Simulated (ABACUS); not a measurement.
# Band-structure run of TiC

- system: TiC (Fm-3m, 2 atoms in the cell)
- method: Kohn-Sham DFT of a periodic cell, BLYP, GBRV ultrasoft 1.5 PBE, no spin polarisation (ABACUS 3.10.1)

The structure derives from a Materials Project entry. It belongs to a series of runs on one base structure; here: bands on the converged density.

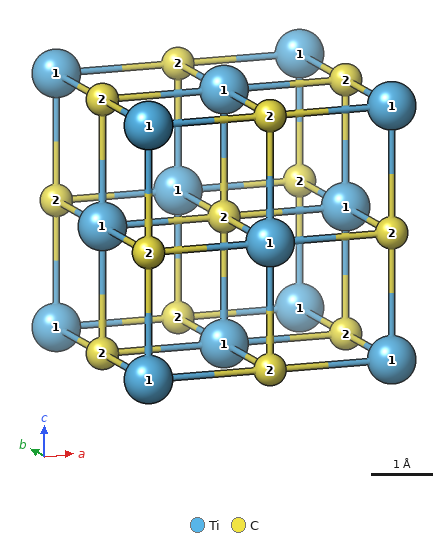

The structure (ball-and-stick view of the cell 4 times as large as that of the calculation, set on its symmetry axes, seen slightly off an axis; atoms are numbered from 1 in the order of the input). Near neighbours in the crystal (not all of them lie inside the picture): Ti has 6 C at 2.17 Å; C has 6 Ti at 2.17 Å.

## Input file
```
INPUT_PARAMETERS
suffix              TiC
calculation         nscf
basis_type          pw
pseudo_dir          ./
symmetry            -1
dft_functional      GGA_X_B88+GGA_C_LYP
ecutwfc             40.0
pseudo_rcut         10
nspin               1
nbands              18
ks_solver           dav
smearing_method     fd
smearing_sigma      0.00367493
scf_thr             1e-08
scf_nmax            100
mixing_type         broyden
mixing_beta         0.7
ecutrho             320.0
init_chg            file
pw_diag_thr         1e-07
out_band            1
kpar                4
```

## File STRU
```
ATOMIC_SPECIES
Ti 47.8670 ti_pbe_v1.4.uspp.F.UPF
C 12.0110 c_pbe_v1.2.uspp.F.UPF

LATTICE_CONSTANT
1.8897261246

LATTICE_VECTORS
0.0000000000 2.1657188437 2.1657188437
2.1657188437 0.0000000000 2.1657188437
2.1657188437 2.1657188437 0.0000000000

ATOMIC_POSITIONS
Direct

Ti
0.0
1
0.0000000000 0.0000000000 0.0000000000 1 1 1

C
0.0
1
0.5000000000 0.5000000000 0.5000000000 1 1 1
```

## File KPT
```
K_POINTS
12
Line
0.00000000 0.00000000 0.00000000 10 // G
0.50000000 0.00000000 0.50000000 10 // X
0.50000000 0.25000000 0.75000000 10 // W
0.37500000 0.37500000 0.75000000 10 // K
0.00000000 0.00000000 0.00000000 10 // G
0.50000000 0.50000000 0.50000000 10 // L
0.62500000 0.25000000 0.62500000 10 // U
0.50000000 0.25000000 0.75000000 10 // W
0.50000000 0.50000000 0.50000000 10 // L
0.37500000 0.37500000 0.75000000 1 // K
0.62500000 0.25000000 0.62500000 10 // U
0.50000000 0.00000000 0.50000000 1 // X
```

Launch command:
```bash
OMP_NUM_THREADS=1 mpirun -np 4 abacus > log
```

## Log
```
ABACUS v3.10.1

               Atomic-orbital Based Ab-initio Computation at UStc

 ------------------------------------------------------------------------------------

 READING GENERAL INFORMATION
                           global_out_dir = OUT.TiC/
                           global_in_card = INPUT
                               pseudo_dir = ./
                              orbital_dir =
                                    DSIZE = 4
                                    GSIZE = 1

 READING UNITCELL INFORMATION
                                    ntype = 2
                  lattice constant (Bohr) = 1.88973
              lattice constant (Angstrom) = 1

 READING ATOM TYPE 1
                               atom label = Ti
                      L=0, number of zeta = 1
                      L=1, number of zeta = 1
                      L=2, number of zeta = 1
             number of atom for this type = 1

 READING ATOM TYPE 2
                               atom label = C
                      L=0, number of zeta = 1
                      L=1, number of zeta = 1
                      L=2, number of zeta = 1
             number of atom for this type = 1

                        TOTAL ATOM NUMBER = 2
DIRECT COORDINATES
    atom                   x                   y                   z     mag                  vx                  vy                  vz
taud_Ti1            0.0000000000        0.0000000000        0.0000000000  0.0000        0.0000000000        0.0000000000        0.0000000000
taud_C1            0.5000000000        0.5000000000        0.5000000000  0.0000        0.0000000000        0.0000000000        0.0000000000

                          Volume (Bohr^3) = 137.099
                             Volume (A^3) = 20.3159

 Lattice vectors: (Cartesian coordinate: in unit of a_0)
                   +0            +2.16572            +2.16572
             +2.16572                  +0            +2.16572
             +2.16572            +2.16572                  +0
 Reciprocal vectors: (Cartesian coordinate: in unit of 2 pi/a_0)
             -0.23087            +0.23087            +0.23087
             +0.23087            -0.23087            +0.23087
             +0.23087            +0.23087            -0.23087
 The esolver type has been set to : ksdft_pw

                PAO radial cut off (Bohr) = 10

 Read in pseudopotential file is ti_pbe_v1.4.uspp.F.UPF
                     pseudopotential type = US
          exchange-correlation functional = PBE
                 nonlocal core correction = 1
                        valence electrons = 12
                                     lmax = 2
                           number of zeta = 4
                     number of projectors = 6
                           L of projector = 0
                           L of projector = 0
                           L of projector = 1
                           L of projector = 1
                           L of projector = 2
                           L of projector = 2
 XC functional updated to : GGA_X_B88+GGA_C_LYP
          exchange-correlation functional = GGA_X_B88+GGA_C_LYP
                PAO radial cut off (Bohr) = 10

 Read in pseudopotential file is c_pbe_v1.2.uspp.F.UPF
                     pseudopotential type = US
          exchange-correlation functional = PBE
                 nonlocal core correction = 1
                        valence electrons = 4
                                     lmax = 1
                           number of zeta = 2
                     number of projectors = 4
                           L of projector = 0
                           L of projector = 0
                           L of projector = 1
                           L of projector = 1
 XC functional updated to : GGA_X_B88+GGA_C_LYP
          exchange-correlation functional = GGA_X_B88+GGA_C_LYP
     initial pseudo atomic orbital number = 14

 SETUP THE ELECTRONS NUMBER
            electron number of element Ti = 12
      total electron number of element Ti = 12
             electron number of element C = 4
       total electron number of element C = 4
            AUTOSET number of electrons:  = 16
                           occupied bands = 8
                                   NBANDS = 18
                                   NLOCAL = 18

%%%%%%%%%%%%%%%%%%%%%%%%%%%%%%%%%%%%%%%%%%%%%%%%%%%%%%%%%%%%%%%%%%%%%%%%%%%%%%%%%%%%%%%%%%%%%%%%%%%%%%%%%%
 Warning: the number of valence electrons in pseudopotential > 4 for Ti: [Ar] 3d2 4s2
 Pseudopotentials with additional electrons can yield (more) accurate outcomes, but may be less efficient.
 If you're confident that your chosen pseudopotential is appropriate, you can safely ignore this warning.
%%%%%%%%%%%%%%%%%%%%%%%%%%%%%%%%%%%%%%%%%%%%%%%%%%%%%%%%%%%%%%%%%%%%%%%%%%%%%%%%%%%%%%%%%%%%%%%%%%%%%%%%%%

 SETUP THE PLANE WAVE BASIS
 energy cutoff for charge/potential (unit:Ry) = 160
            fft grid for charge/potential = [ 24, 24, 24 ]
                        fft grid division = [ 1, 1, 1 ]
        big fft grid for charge/potential = [ 36, 36, 36 ]
                                     nbxx = 46656
                                     nrxx = 13824

 SETUP PLANE WAVES FOR CHARGE/POTENTIAL
                    number of plane waves = 4645
                         number of sticks = 367

 PARALLEL PW FOR CHARGE/POTENTIAL
     PROC   COLUMNS(POT)             PW
        1            367           4645
 --------------- sum -------------------
        1            367           4645
                            number of |g| = 92
                                  max |g| = 14.2847
                                  min |g| = 0

 energy cutoff for dense charge/potential (unit:Ry) = 320
      fft grid for dense charge/potential = [ 36, 36, 36 ]
                                     nrxx = 46656

 SETUP PLANE WAVES FOR dense CHARGE/POTENTIAL
                    number of plane waves = 13323
                         number of sticks = 745

 PARALLEL PW FOR dense CHARGE/POTENTIAL
     PROC   COLUMNS(POT)             PW
        1            745          13323
 --------------- sum -------------------
        1            745          13323
                            number of |g| = 182
                                  max |g| = 28.7293
                                  min |g| = 0

----------- Double Check Mixing Parameters Begin ------------
mixing_type: broyden
mixing_beta: 0.7
mixing_gg0: 1
mixing_gg0_min: 0.1
mixing_ndim: 8
----------- Double Check Mixing Parameters End ------------

 SETUP K-POINTS
                                    nspin = 1
                                   nkstot = 102
K-POINTS DIRECT COORDINATES
 KPOINTS    DIRECT_X    DIRECT_Y    DIRECT_Z  WEIGHT
       1  0.00000000  0.00000000  0.00000000  1.0000
       2  0.05000000  0.00000000  0.05000000  1.0000
       3  0.10000000  0.00000000  0.10000000  1.0000
       4  0.15000000  0.00000000  0.15000000  1.0000
       5  0.20000000  0.00000000  0.20000000  1.0000
       6  0.25000000  0.00000000  0.25000000  1.0000
       7  0.30000000  0.00000000  0.30000000  1.0000
       8  0.35000000  0.00000000  0.35000000  1.0000
       9  0.40000000  0.00000000  0.40000000  1.0000
      10  0.45000000  0.00000000  0.45000000  1.0000
      11  0.50000000  0.00000000  0.50000000  1.0000
      12  0.50000000  0.02500000  0.52500000  1.0000
      13  0.50000000  0.05000000  0.55000000  1.0000
      14  0.50000000  0.07500000  0.57500000  1.0000
      15  0.50000000  0.10000000  0.60000000  1.0000
      16  0.50000000  0.12500000  0.62500000  1.0000
      17  0.50000000  0.15000000  0.65000000  1.0000
      18  0.50000000  0.17500000  0.67500000  1.0000
      19  0.50000000  0.20000000  0.70000000  1.0000
      20  0.50000000  0.22500000  0.72500000  1.0000
      21  0.50000000  0.25000000  0.75000000  1.0000
      22  0.48750000  0.26250000  0.75000000  1.0000
      23  0.47500000  0.27500000  0.75000000  1.0000
      24  0.46250000  0.28750000  0.75000000  1.0000
      25  0.45000000  0.30000000  0.75000000  1.0000
      26  0.43750000  0.31250000  0.75000000  1.0000
      27  0.42500000  0.32500000  0.75000000  1.0000
      28  0.41250000  0.33750000  0.75000000  1.0000
      29  0.40000000  0.35000000  0.75000000  1.0000
      30  0.38750000  0.36250000  0.75000000  1.0000
[... 72 further k points ...]

           k-point number in this process = 26
       minimum distributed K point number = 25

[... K-POINTS CARTESIAN COORDINATES: 26 rows ...]

[... K-POINTS DIRECT COORDINATES: 26 rows ...]

 SETUP PLANE WAVES FOR WAVE FUNCTIONS
     energy cutoff for wavefunc (unit:Ry) = 40
              fft grid for wave functions = [ 24, 24, 24 ]
                    number of plane waves = 869
                         number of sticks = 121

 PARALLEL PW FOR WAVE FUNCTIONS
     PROC   COLUMNS(POT)             PW
        1            121            869
 --------------- sum -------------------
        1            121            869

 SETUP NONLOCAL PSEUDOPOTENTIALS IN PLANE WAVE BASIS
 Ti non-local projectors:
 projector 1 L=0
 projector 2 L=0
 projector 3 L=1
 projector 4 L=1
 projector 5 L=2
 projector 6 L=2
 C non-local projectors:
 projector 1 L=0
 projector 2 L=0
 projector 3 L=1
 projector 4 L=1
      TOTAL NUMBER OF NONLOCAL PROJECTORS = 26

 Init Non-Local PseudoPotential table :
 Init Non-Local-Pseudopotential done.

                                     npwx = 604

 Make real space PAO into reciprocal space.
       max mesh points in Pseudopotential = 673
     dq(describe PAO in reciprocal space) = 0.01
                                    max q = 763

 number of pseudo atomic orbitals for Ti is 4
WARNING: norm of atomic wavefunction # 3 of atomic type Ti is 0.999989, renormalized

 number of pseudo atomic orbitals for C is 2
WARNING: norm of atomic wavefunction # 2 of atomic type C is 0.99999, renormalized

 -------------------------------------------
 NONSELF-CONSISTENT
 -------------------------------------------
                                 init_chg = file
 try to read charge from file
 Read in the charge density: OUT.TiC//TiC-CHARGE-DENSITY.restart

 PW ALGORITHM --------------- ION=   1  ELEC=   1--------------------------------
 k(1/102) Iter steps (avg)=8 threshold=1e-07
 k(2/102) Iter steps (avg)=9 threshold=1e-07
 k(3/102) Iter steps (avg)=10 threshold=1e-07
 k(4/102) Iter steps (avg)=10 threshold=1e-07
 k(5/102) Iter steps (avg)=9 threshold=1e-07
 k(6/102) Iter steps (avg)=9 threshold=1e-07
 k(7/102) Iter steps (avg)=9 threshold=1e-07
 k(8/102) Iter steps (avg)=10 threshold=1e-07
 k(9/102) Iter steps (avg)=10 threshold=1e-07
 k(10/102) Iter steps (avg)=10 threshold=1e-07
 k(11/102) Iter steps (avg)=10 threshold=1e-07
 k(12/102) Iter steps (avg)=11 threshold=1e-07
 k(13/102) Iter steps (avg)=10 threshold=1e-07
 k(14/102) Iter steps (avg)=10 threshold=1e-07
 k(15/102) Iter steps (avg)=11 threshold=1e-07
 k(16/102) Iter steps (avg)=10 threshold=1e-07
 k(17/102) Iter steps (avg)=11 threshold=1e-07
 k(18/102) Iter steps (avg)=11 threshold=1e-07
 k(19/102) Iter steps (avg)=11 threshold=1e-07
 k(20/102) Iter steps (avg)=12 threshold=1e-07
 k(21/102) Iter steps (avg)=10 threshold=1e-07
 k(22/102) Iter steps (avg)=13 threshold=1e-07
 k(23/102) Iter steps (avg)=12 threshold=1e-07
 k(24/102) Iter steps (avg)=11 threshold=1e-07
 k(25/102) Iter steps (avg)=11 threshold=1e-07
 k(26/102) Iter steps (avg)=12 threshold=1e-07
[... levels at 26 k points of this process ...]

 Density error is 0.00000000000
                          Error Threshold = 1.00000000000e-07
----------------------------------------------------------
     Energy           Rydberg                 eV
----------------------------------------------------------
 E_KohnSham     -130.5588948466      -1776.3448944962
 E_KS(sigma->0) -130.5587080243      -1776.3423526487
 E_Harris       -130.5588948466      -1776.3448944962
 E_band         -7.5132133951        -102.2225124635
 E_one_elec     -29.6301349219       -403.1386674468
 E_Hartree      22.9919603551        312.8216690196
 E_xc           -21.5173364555       -292.7583815781
 E_Ewald        -102.4030101797      -1393.2644307959
 E_entropy(-TS) -0.0003736445        -0.0050836949
 E_descf        0.0000000000         0.0000000000
 E_exx          0.0000000000         0.0000000000
 E_Fermi        1.1379934780         15.4831955880
----------------------------------------------------------

 charge density convergence is achieved
 final etot is -1776.3448945 eV
 EFERMI = 15.483195588 eV

 STATE ENERGY(eV) AND OCCUPATIONS    NSPIN == 1
 1/26 kpoint (Cartesian) = 0.0000 0.0000 0.0000 (561 pws)
       1       -41.4091      0.0196078
       2       -17.4714      0.0196078
       3       -17.4714      0.0196078
       4       -17.4714      0.0196078
       5        2.88621      0.0196078
       6        15.8693    8.67342e-06
       7        15.8693    8.67339e-06
       8        15.8693    8.67336e-06
       9        16.7980    7.44638e-14
      10        16.7980    7.44624e-14
      11        16.7980    7.44623e-14
      12        16.8224    4.57297e-14
      13        16.8224    4.57291e-14
      14        25.8794        0.00000
      15        29.8083        0.00000
      16        35.2211        0.00000
      17        35.2211        0.00000
      18        35.2211        0.00000

 2/26 kpoint (Cartesian) = 0.0000 0.023087 0.0000 (577 pws)
       1       -41.4067      0.0196078
       2       -17.4830      0.0196078
       3       -17.4755      0.0196078
       4       -17.4755      0.0196078
       5        2.96052      0.0196078
       6        15.5810     0.00242846
       7        15.6580    0.000577120
       8        15.6580    0.000577118
       9        15.8022    3.31889e-05
      10        16.8442    2.95477e-14
      11        17.0714    3.14332e-16
      12        17.0714    3.14331e-16
      13        18.0052    2.43330e-24
      14        26.0182        0.00000
      15        29.8267        0.00000
      16        35.0374        0.00000
      17        35.0374        0.00000
      18        35.4280        0.00000

 3/26 kpoint (Cartesian) = 0.0000 0.046174 0.0000 (569 pws)
       1       -41.3999      0.0196078
       2       -17.5162      0.0196078
       3       -17.4873      0.0196078
       4       -17.4873      0.0196078
       5        3.17554      0.0196078
       6        14.3961      0.0196078
       7        15.3197      0.0188903
       8        15.3197      0.0188903
       9        15.6127     0.00136771
      10        16.9081    8.24320e-15
      11        17.5840    1.11009e-20
      12        17.5840    1.11009e-20
      13        19.0870    9.78293e-34
      14        26.4235        0.00000
      15        29.8757        0.00000
      16        34.5966        0.00000
      17        34.5966        0.00000
      18        36.0420        0.00000

 4/26 kpoint (Cartesian) = 0.0000 0.069261 0.0000 (572 pws)
       1       -41.3893      0.0196078
       2       -17.5669      0.0196078
       3       -17.5057      0.0196078
       4       -17.5057      0.0196078
       5        3.50681      0.0196078
       6        13.3253      0.0196078
       7        15.0397      0.0196051
       8        15.0397      0.0196051
       9        15.3322      0.0186962
      10        17.0088    1.09937e-15
      11        18.1118    2.88936e-25
      12        18.1118    2.88922e-25
      13        19.9927    1.32965e-41
      14        27.0469        0.00000
      15        29.9422        0.00000
      16        34.1151        0.00000
      17        34.1151        0.00000
      18        35.8003        0.00000

 5/26 kpoint (Cartesian) = 0.0000 0.092348 0.0000 (576 pws)
       1       -41.3759      0.0196078
       2       -17.6292      0.0196078
       3       -17.5289      0.0196078
       4       -17.5289      0.0196078
       5        3.91111      0.0196078
       6        12.4343      0.0196078
       7        14.8563      0.0196078
       8        14.8563      0.0196078
       9        15.0006      0.0196066
      10        17.1381    8.27427e-17
      11        18.5599    3.70569e-29
      12        18.5599    3.70569e-29
      13        20.6937    1.08213e-47
      14        27.7766        0.00000
      15        30.0143        0.00000
      16        33.7600        0.00000
      17        33.7811        0.00000
      18        33.7811        0.00000

 6/26 kpoint (Cartesian) = 0.0000 0.11544 0.0000 (576 pws)
       1       -41.3610      0.0196078
       2       -17.6963      0.0196078
       3       -17.5545      0.0196078
       4       -17.5545      0.0196078
       5        4.32547      0.0196078
       6        11.7873      0.0196078
       7        14.6574      0.0196078
       8        14.7753      0.0196078
       9        14.7753      0.0196078
      10        17.2848    4.40340e-18
      11        18.8613    8.91704e-32
      12        18.8613    8.91692e-32
      13        21.1846    5.89301e-52
      14        28.4177        0.00000
      15        30.0843        0.00000
      16        31.9847        0.00000
      17        33.7221        0.00000
      18        33.7221        0.00000

[... levels at 20 further k points ...]

 --------------------------------------------
 !FINAL_ETOT_IS -1776.344894496160 eV
 --------------------------------------------

 Output bands in file: OUT.TiC/BANDS_1.dat
```

## Key numbers

```csv
quantity,value
outcome,converged
space group (tolerance 0.01 Å),Fm-3m (225)
electrons treated,16
Fermi energy of the self-consistent step,15.153 eV
hardware,"4 threads of Intel Xeon (Sapphire Rapids), 16 GiB of memory available, shared host"
wall time,2.2 s (CPU time 8.7 s)
peak memory,0.4 GiB
```
